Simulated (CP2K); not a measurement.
The calculation's input:

```
&GLOBAL
  PROJECT cuau3_scf
  RUN_TYPE ENERGY_FORCE
  PRINT_LEVEL LOW
&END GLOBAL
&FORCE_EVAL
  METHOD QS
  STRESS_TENSOR ANALYTICAL
  &DFT
    BASIS_SET_FILE_NAME BASIS_MOLOPT_UZH
    POTENTIAL_FILE_NAME POTENTIAL_UZH
    &MGRID
      CUTOFF 500
      REL_CUTOFF 60
      NGRIDS 5
    &END MGRID
    &QS
      METHOD GPW
      EPS_DEFAULT 1.0E-10
    &END QS
    &KPOINTS
      SCHEME MONKHORST-PACK 7 7 7
      GAMMA_CENTERED T
      SYMMETRY T
      SYMMETRY_BACKEND SPGLIB
    &END KPOINTS
    &SCF
      SCF_GUESS ATOMIC
      EPS_SCF 1.0E-6
      MAX_SCF 100
      ADDED_MOS 26
      CHOLESKY OFF
      EPS_EIGVAL 1.0E-7
      &DIAGONALIZATION ON
        ALGORITHM STANDARD
      &END DIAGONALIZATION
      &MIXING ON
        METHOD BROYDEN_MIXING
        ALPHA 0.4
        BETA 1.5
        NBUFFER 8
      &END MIXING
      &SMEAR ON
        METHOD FERMI_DIRAC
        ELECTRONIC_TEMPERATURE [K] 580.226
      &END SMEAR
    &END SCF
    &XC
      &XC_FUNCTIONAL
        &GGA_X_PBE
        &END GGA_X_PBE
        &GGA_C_PBE
        &END GGA_C_PBE
      &END XC_FUNCTIONAL
    &END XC
    &PRINT
      &KPOINTS ON
      &END KPOINTS
      &MULLIKEN ON
      &END MULLIKEN
      &MO ON
        ENERGIES T
        OCCUPATION_NUMBERS T
        &EACH
          QS_SCF 0
        &END EACH
        ADD_LAST NUMERIC
      &END MO
      &LOWDIN ON
      &END LOWDIN
      &HIRSHFELD ON
        SHAPE_FUNCTION DENSITY
      &END HIRSHFELD
      &E_DENSITY_CUBE ON
        STRIDE 2
      &END E_DENSITY_CUBE
      &V_HARTREE_CUBE ON
        STRIDE 2
      &END V_HARTREE_CUBE
      &ELF_CUBE ON
        STRIDE 2
      &END ELF_CUBE
    &END PRINT
  &END DFT
  &SUBSYS
    &CELL
      A 3.9800000000 0.0000000000 0.0000000000
      B 0.0000000000 3.9800000000 0.0000000000
      C 0.0000000000 0.0000000000 3.9800000000
      PERIODIC XYZ
    &END CELL
    &COORD
      SCALED
      Au  0.5220100000 0.4998260000 -0.0032870000
      Au  0.4913490000 -0.0066040000 0.4921100000
      Au  0.0048820000 0.4965450000 0.4838950000
      Cu  0.0010370000 0.0045990000 0.0083420000
    &END COORD
    &KIND Au
      BASIS_SET TZVP-MOLOPT-PBE-GTH-q11
      POTENTIAL GTH-PBE-q11
    &END KIND
    &KIND Cu
      BASIS_SET TZVP-MOLOPT-PBE-GTH-q11
      POTENTIAL GTH-PBE-q11
    &END KIND
    &PRINT
      &ATOMIC_COORDINATES ON
      &END ATOMIC_COORDINATES
      &CELL ON
      &END CELL
    &END PRINT
  &END SUBSYS
  &PRINT
    &FORCES ON
    &END FORCES
    &STRESS_TENSOR ON
    &END STRESS_TENSOR
  &END PRINT
&END FORCE_EVAL
```

Command:

```sh
OMP_NUM_THREADS=1 mpirun -n 2 cp2k.psmp -i cuau3_scf.inp -o cuau3_scf.out
```

Below, planes, directions and counts refer to the conventional cell (a = 3.98 Å, b = 3.98 Å, c = 3.98 Å, α = 90.00°, β = 90.00°, γ = 90.00°).

Space group P1; changed on purpose from its base cell (atoms moved at random by about 0.05 A); not relaxed (largest force 0.8 eV/Å); computed pressure about 13 GPa in this cell.

Level of theory: Kohn-Sham DFT of a periodic cell, PBE, GTH-PBE with UZH-TZVP basis in CP2K.

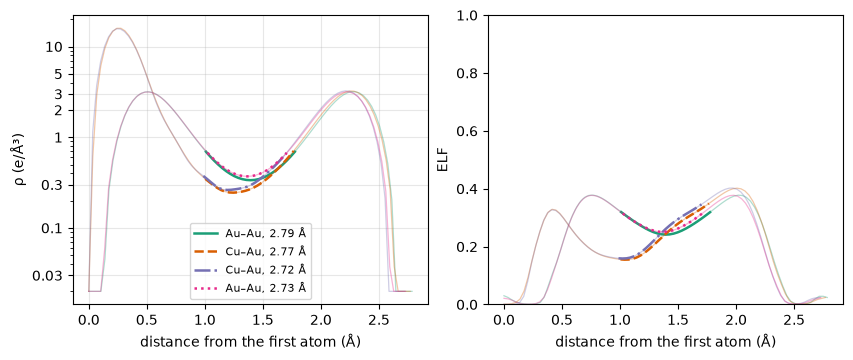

CuAu3. Valence charge density (pseudo) and electron localisation function along straight lines between neighbouring atoms. Thin, pale parts lie inside the atomic spheres.

Core electrons are replaced by pseudopotentials, and the valence fields are smoothed inside the atomic spheres.

Compare the contacts.

Au–Au (2.79 Å): ρ is about 0.34 e/Å³ halfway; the ELF is about 0.25 at the midpoint (no localised pair shows between them).
Cu–Au (2.77 Å): ρ at the midpoint is about 0.27 e/Å³; the ELF is about 0.25 at the midpoint (no shared electron pair shows on this line).
Cu–Au (2.72 Å): ρ is about 0.28 e/Å³ halfway; the ELF is about 0.25 at the midpoint (no shared electron pair shows on this line).
Au–Au (2.73 Å): ρ at the midpoint is about 0.37 e/Å³; the ELF is about 0.25 at the midpoint (no localised pair shows between them).

Cost: the PBE single point behind this (4 atoms in its input) needed 1.8 min of wall time on 2 MPI ranks of AMD EPYC 9R45 (Zen 5). The host was shared, so the time is rough.
